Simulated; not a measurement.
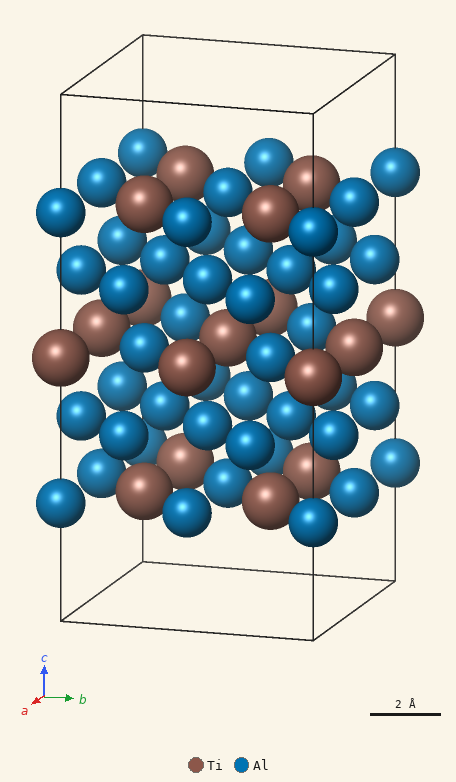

**Figure 1.** The input geometry (spheres-only view of the 2 × 2 repeat of the cell, with the vacuum cut short, seen slightly off an axis).

# Ti3Al7: single-point calculation

The run: single-point calculation of Ti3Al7 (slab, 10 atoms in the cell). Method and program: DFT, r2SCAN, dispersion d3bjatm, plane waves, PAW, no spin polarisation.

The structure derives from a Materials Project entry.

The input:
```yaml
crystal:
  lattice:
    - [3.8240007103, 0.0, 0.0]
    - [0.0, 3.8240007103, 0.0]
    - [0.0, 0.0, 23.5638300741]
  atoms:
    - { symbol: Ti, position: [0.5, 0.5, 0.3193699563] }
    - { symbol: Al, position: [0.0, 0.0, 0.3172159593] }
    - { symbol: Al, position: [0.0, 0.5, 0.4081965108] }
    - { symbol: Al, position: [0.5, 0.0, 0.4081965108] }
    - { symbol: Ti, position: [0.0, 0.0, 0.4999999928] }
    - { symbol: Al, position: [0.5, 0.5, 0.500000003] }
    - { symbol: Al, position: [0.5, 0.0, 0.5918034895] }
    - { symbol: Al, position: [0.0, 0.5, 0.5918034895] }
    - { symbol: Ti, position: [0.5, 0.5, 0.6806300365] }
    - { symbol: Al, position: [0.0, 0.0, 0.6827840514] }
basis:
  ecutwfc: 500
kpoints:
  mp_grid: { grid: [9, 9, 1] }
hamiltonian:
  xc: r2scan
  dispersion: d3bjatm
scf:
  occupations: { method: gaussian, width: 0.1 }
  algorithm: direct_min
output:
  forces: true
  eigenvalues: true
efield:
  axis: 3
  dipole_correction: true
  ramp_width: 0.04
```

Run on 1 thread of Arm Neoverse V1, 112 GiB of memory available, shared host.

Launch command:
```bash
dft run input.yaml --threads 1 --pin off --max-ram 2560MiB --backend cpu --events-out ev --progress --plain --runs-dir out
```

The program's output:
```
Engine: dft, aarch64-unknown-linux-gnu
Pseudopotentials: kind: paw
Pseudopotential: Ti, paw, valence charge 12, recommended cutoff 500 eV (meta_gga), Ti.paw
Pseudopotential: Al, paw, valence charge 3, recommended cutoff 500 eV (meta_gga), Al.paw
Functional definition: r2SCAN
  parameter k0 = 0.174
  parameter k1 = 0.065
  parameter a1 = 4.9479
  exchange = r2scan_x(k0 = k0, k1 = k1, a1 = a1)
  correlation = r2scan_c
Crystal: 10 atoms, lattice volume = 344.573 Å³
Basis set: ecut = 500 eV, 8645 PW (Γ), exchange–correlation on 120×120×720 points (64 copies of the dense FFT grid, shifted against one another)
Bands: 39, of which v1, the nominal top of the filled ones, is band 29 counted from 1 (28 counted from 0)
Symmetry: 8 space group operations
k-points: 15 of 81
Non-local potential: Ti, projectors of the file, l = 0: 3, l = 1: 2, l = 2: 3, l = 3: 1
Non-local potential: Al, projectors of the file, l = 0: 2, l = 1: 2, l = 2: 1
PAW form: soft (Blöchl's): semilocal exchange-correlation on the pseudo side does not see the compensation charge
PAW frozen core: Ti, regenerated for the run's functional (the file was generated under x = pbe(κ = 0.804, μ = 0.2195149727645171), c = pbe(β = 0.06672455060314922))
PAW frozen core: Al, regenerated for the run's functional (the file was generated under x = pbe(κ = 0.804, μ = 0.2195149727645171), c = pbe(β = 0.06672455060314922))
PAW one-centre angular grid: Ti, 590 points (default); XC on 160 Gauss nodes
PAW one-centre angular grid: Al, 302 points (default); XC on 160 Gauss nodes
Initial density: superposition of atomic densities (neutral atoms: chi_scale 0, normalization atom), corrected by the library's trained network
Initial wavefunctions: pseudopotential atomic-orbital guess
Functional: x = r2scan, c = r2scan; τ floored in thin density (d = 2e-4 eV/Å³)
SCF iter   1: F=—  HF=-11297.800747 eV  |F-HF|=—  |Δ(HF+E_count)|=         —  Δρ=9.95e-3  dr2=4.96e-1  dr2_τ=7.05e-2  ethr=1.77e-3  p=-0.000 e·Å  D=-1.16e-8 V/Å  ΔV_dip=0.00 eV  dr2_dipole=5.17e-9  V_vac-E_F(+/−)=4.12/4.12 eV  ⟨swp⟩=10.3  Hψ=3291  notcnv=0
efield: sawtooth ramp at fractional position 0.9800 (placed from the atoms, in the widest stretch of the axis that holds none; the zero of the levels goes with the place), width 0.0400; the density the first Hamiltonian is built on has a dipole p = -0.000 e·Å; the dipole correction subtracts the counter field D = -1.16e-8 V/Å, which shifts the + side's vacuum level by +0.00 eV against the − side's; the planar-averaged density in the ramp window peaks in size at 1.6e-5 e/Å³
preconditioner: auto → LDOS  [metal: Δε(μ)=0.013 eV  Ē_g=4.995 eV  σ=0.100 eV  W_gap=0.07  n_scr=50 (ndim 8)  ℏωp=11.5 eV  f_vac=0.451  D(μ)=11.22/eV (n_scr^D=90)  β→1.0]
SCF iter   2: F=—  HF=-11297.999486 eV  |F-HF|=—  |Δ(HF+E_count)|=   1.99e-1  Δρ=1.21e-2  dr2=7.68e-1  dr2_τ=2.54e-2  ethr=8.70e-4  p=0.001 e·Å  D=4.69e-4 V/Å  ΔV_dip=-0.01 eV  dr2_dipole=6.60e-3  V_vac-E_F(+/−)=4.50/4.51 eV  ⟨swp⟩=6.8  Hψ=2224  notcnv=0  defer=2
SCF iter   3: F=—  HF=-11297.886060 eV  |F-HF|=—  |Δ(HF+E_count)|=   1.13e-1  Δρ=2.61e-3  dr2=2.25e-1  dr2_τ=1.16e-3  ethr=8.70e-4  p=-0.002 e·Å  D=-8.09e-4 V/Å  ΔV_dip=0.02 eV  dr2_dipole=2.42e-2  V_vac-E_F(+/−)=4.24/4.22 eV  ⟨swp⟩=6.5  Hψ=1468  notcnv=0  defer=5
iter 4 solved again at ethr=6.04e-7 eV; its pass at ethr=3.95e-4 eV (dr2=3.44e-4 eV) is discarded
SCF iter   4: F=—  HF=-11297.879228 eV  |F-HF|=—  |Δ(HF+E_count)|=   6.83e-3  Δρ=1.38e-4  dr2=5.13e-4  dr2_τ=2.92e-6  ethr=6.04e-7  p=0.000 e·Å  D=7.02e-5 V/Å  ΔV_dip=-0.00 eV  dr2_dipole=1.28e-4  V_vac-E_F(+/−)=4.26/4.26 eV  ⟨swp⟩=5.4  Hψ=2879  notcnv=0
eigensolver tolerance schedule calibrated: the retry pair's looser diagonalisation under-reported the residual by θ = 0.33 (0.12/decade); ethr = c·dr2/N_el runs at the constant in force after the calibration composes with the one it found (an armed cap, an earlier calibration), c = 7.3e-2
SCF iter   5: F=—  HF=-11297.879193 eV  |F-HF|=—  |Δ(HF+E_count)|=   3.51e-5  Δρ=5.13e-5  dr2=1.19e-5  dr2_τ=4.97e-7  ethr=6.04e-7  p=-0.000 e·Å  D=-1.34e-5 V/Å  ΔV_dip=0.00 eV  dr2_dipole=2.05e-8  V_vac-E_F(+/−)=4.27/4.27 eV  ⟨swp⟩=3.3  Hψ=1079  notcnv=0
SCF iter   6: F=—  HF=-11297.879193 eV  |F-HF|=—  |Δ(HF+E_count)|=   5.04e-8  Δρ=1.55e-5  dr2=1.92e-6  dr2_τ=4.32e-8  ethr=1.53e-8  p=-0.000 e·Å  D=-2.23e-6 V/Å  ΔV_dip=0.00 eV  dr2_dipole=7.00e-9  V_vac-E_F(+/−)=4.26/4.26 eV  ⟨swp⟩=5.5  Hψ=1526  notcnv=0
SCF iter   7: F=—  HF=-11297.879193 eV  |F-HF|=—  |Δ(HF+E_count)|=   2.60e-7  Δρ=3.20e-6  dr2=9.08e-8  dr2_τ=1.61e-9  ethr=2.46e-9  p=-0.000 e·Å  D=-5.16e-7 V/Å  ΔV_dip=0.00 eV  dr2_dipole=2.18e-9  V_vac-E_F(+/−)=4.26/4.26 eV  ⟨swp⟩=3.7  Hψ=1147  notcnv=0
SCF iter   8: F=-11297.879193 eV  HF=-11297.879193 eV  |F-HF|=1.76e-9  |Δ(HF+E_count)|=   6.41e-9  Δρ=4.69e-7  dr2=2.16e-9  dr2_τ=4.57e-11  ethr=1.16e-10  p=-0.000 e·Å  D=-8.02e-8 V/Å  ΔV_dip=0.00 eV  dr2_dipole=2.15e-12  V_vac-E_F(+/−)=4.26/4.26 eV  ⟨swp⟩=4.8  Hψ=1405  notcnv=0
SCF 1 converged in 8 iterations: F = -11297.879193 eV  dr2 = 2.16e-9
  Residual-converged pass: ⟨swp⟩=4.0  Hψ=1400  notcnv=0  max |occ|·‖R‖ = 6.6e-6 eV (tolerance 6.7e-6 eV)  dr2=2.63e-9  dr2_τ=6.43e-11  dr2_onsite=1.13e-10  max |Δocc| = 3.0e-9
  greatest PAW one-centre occupation: 1.001 electrons in one spin orbital (limit 2), on the Ti atom at site 8 (counted from 0), in its partial waves of l = 1
```

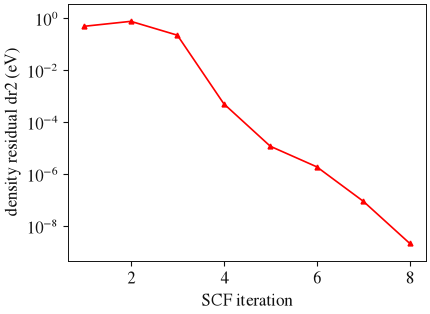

**Figure 2.** Convergence of the self-consistent field: density residual dr2 against the SCF iteration. The residual falls almost steadily, with no more than small rises.

```
SCF converged after 8 iterations
Stability not checked: this state was not tested for a lower state beside it, because a direct minimisation reached the state, and no test of it is asked (direct_minimisation; see scf.lower_state_search)
Free energy (F): -11297.879193 eV
Harris-Foulkes:  -11297.879193 eV  (|F-HF|=1.76e-9)
Internal energy: -11297.822284 eV  (E = F + TS)
E sigma→0 (E₀):  -11297.850738 eV
Entropy (-TS):   -0.056909 eV (-5.691 meV/atom)
Fermi energy:    2.343753 eV
Dipole field:    D = 0.000002 V/Å  (p = 0.000004 e·Å, saw-weighted, corrected)
Work function:   Φ+ = 4.2638 eV   Φ− = 4.2638 eV
Levels:          The Fermi level and band energies are counted from a zero that moves with the ramp; work functions are not
--- Per-component energies (eV) ---
  E_band       = -948.810012
  E_kinetic    = 978.655513
  E_local      = -24674.415059  (includes V_loc(G=0)·N_el)
  E_nonlocal   = 95.983982
  E_hartree    = 11898.468812
  E_xc         = -534.118820
  E_vxc        = -613.751591  (∫ρ·V_xc dr)
  E_paw        = -6485.029680  (= ΣΔE_a)
  E_vpaw       = -568.099485  (= ΣTr[D̂ρ^β])
  E_aug_tail   = 0.000277  (compensation charges beyond the density's cutoff)
  E_vtau       = 35.880906  (kinetic-family band-sum trace: ∫τ·v_τ [+ j·A + Jᵃ·Aᵃ] dr)
  E_efield     = 0.000000  (sawtooth field / dipole correction)
  E_vefield    = 0.000000  (∫n·V_field dr)
  E_ewald      = 7425.165695
  E_disp       = -1.351876  (pairwise vdW)
  E_core_change = -1.181128  (= ΣΔE_core)
  E_smearing   = -0.056909  (= −TS)
  E_closure    = -0.000000  (closes the sum)
  Σ components = -11297.879193   (vs F -11297.879193, Δ=0.00e0)
--- Forces (eV/Å), atoms counted from 1 ---
  atom   1  Ti     0.00000000     0.00000000     0.03251730
  atom   2  Al     0.00000000     0.00000000     0.02355067
  atom   3  Al     0.00000000     0.00000000     0.03843984
  atom   4  Al     0.00000000     0.00000000     0.03843984
  atom   5  Ti    -0.00000000     0.00000000    -0.00000236
  atom   6  Al    -0.00000000     0.00000000    -0.00000128
  atom   7  Al    -0.00000000     0.00000000    -0.03843903
  atom   8  Al     0.00000000     0.00000000    -0.03843903
  atom   9  Ti     0.00000000     0.00000000    -0.03251288
  atom  10  Al     0.00000000     0.00000000    -0.02355008
  max |Σ_I F_I| component: 2.97e-6 eV/Å
--- Band table (eV; the first three rows and the last of 15) ---
  k-point 0: bands = ["-56.8692", "-56.8692", "-56.5710", "-32.2283", "-32.2283", "-32.0158", "-32.0158", "-32.0158", "-32.0158", "-31.8230", "-31.8230", "-31.7587", "-8.1292", "-7.3725", "-5.3010", "-3.7560", "-1.7662", "0.4064", "0.4857", "1.0407", "1.0407", "1.1504", "1.1579", "1.1579", "1.2710", "1.9480", "2.2637", "2.5398", "3.1418", "3.1418", "3.1688", "3.2165", "3.2624", "3.5230", "3.5230", "4.5070", "4.5864", "4.5864", "4.7938"]
  k-point 1: bands = ["-56.8691", "-56.8691", "-56.5708", "-32.2280", "-32.2280", "-32.0190", "-32.0190", "-32.0156", "-32.0155", "-31.8265", "-31.8227", "-31.7584", "-7.9947", "-7.2446", "-5.1683", "-3.6380", "-1.6542", "-0.4027", "-0.0825", "0.5831", "0.9324", "1.1143", "1.1777", "1.3936", "1.4692", "1.9461", "2.5579", "2.6983", "2.7642", "2.9335", "3.0864", "3.1350", "3.1964", "3.5117", "3.8588", "4.0489", "4.4342", "4.8704", "5.1091"]
  k-point 2: bands = ["-56.8687", "-56.8687", "-56.5704", "-32.2273", "-32.2273", "-32.0272", "-32.0272", "-32.0150", "-32.0150", "-31.8353", "-31.8221", "-31.7575", "-7.5946", "-6.8641", "-4.7885", "-3.3185", "-1.9310", "-1.4035", "-1.2616", "0.2941", "0.5944", "1.2083", "1.3041", "1.3751", "1.5144", "1.9117", "2.2325", "2.3826", "2.5694", "2.9174", "3.1988", "3.2160", "3.3361", "3.5927", "3.7777", "4.0627", "4.2542", "5.0805", "5.3199"]
  k-point 14: bands = ["-56.8668", "-56.8668", "-56.5684", "-32.2237", "-32.2236", "-32.0390", "-32.0390", "-32.0389", "-32.0389", "-31.8479", "-31.8477", "-31.7530", "-4.2535", "-3.6206", "-3.5011", "-2.8447", "-2.6275", "-2.4435", "-2.2828", "-1.4416", "-0.8284", "-0.2847", "-0.1249", "0.0570", "0.5855", "0.6363", "0.6733", "2.0814", "2.2626", "2.2710", "2.3590", "3.5461", "4.0008", "4.0767", "4.2280", "4.2944", "4.4645", "4.5162", "4.5337"]
```

Summary:

- outcome: converged
- electrons treated: 57
- free energy: −11297.8792 eV
- Fermi energy: 2.344 eV
- gap on the k-point mesh: none (metallic)
- largest force (length of the vector): 0.038 eV/Å
- wall time: 5.3 min
- peak memory: 1.1 GiB

Notes:

Settings chosen away from the usual ones: scf.algorithm set to direct_min; hamiltonian.dispersion set to d3bjatm.
